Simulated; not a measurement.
# The crystal structure of Ta₃Au

Ta₃Au in the cubic space group Pm3̄n, with a = 5.178 Å. Cell and atoms were relaxed with PBEsol.

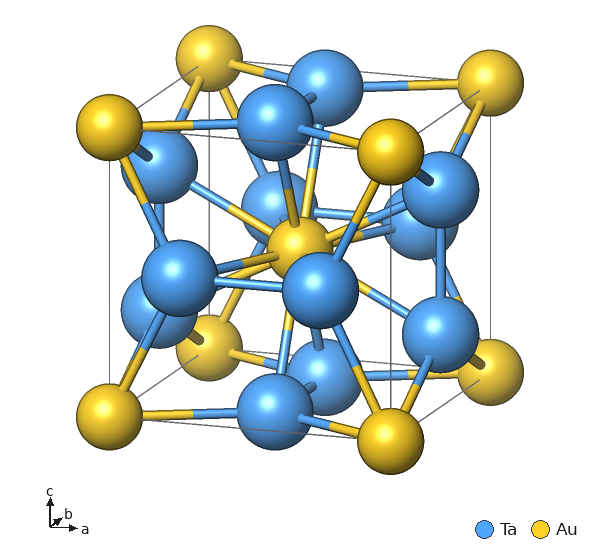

An atom on a face belongs half to this cell, one on an edge a quarter and one at a corner an eighth, since the neighbouring cells share it. That gives:

| element | place | drawn | share of each | atoms |
| --- | --- | --- | --- | --- |
| Ta | on a face | 12 | 1/2 | 6 |
| Au | at a corner | 8 | 1/8 | 1 |
| Au | inside | 1 | 1 | 1 |

So the cell holds 6 Ta and 2 Au, which is two formula units of Ta₃Au.

Its volume is 138.80 Å³ and the atoms in it weigh 1479.62 u, so the density is 1479.62 × 1.6605 / 138.80 = 17.70 g/cm³.

The run (cell relaxation, PBEsol, Ta3Au, 8 atoms, k-mesh 8×8×8, cutoff 420 eV) took 35 s on 4 threads of Arm Neoverse V1, shared host.
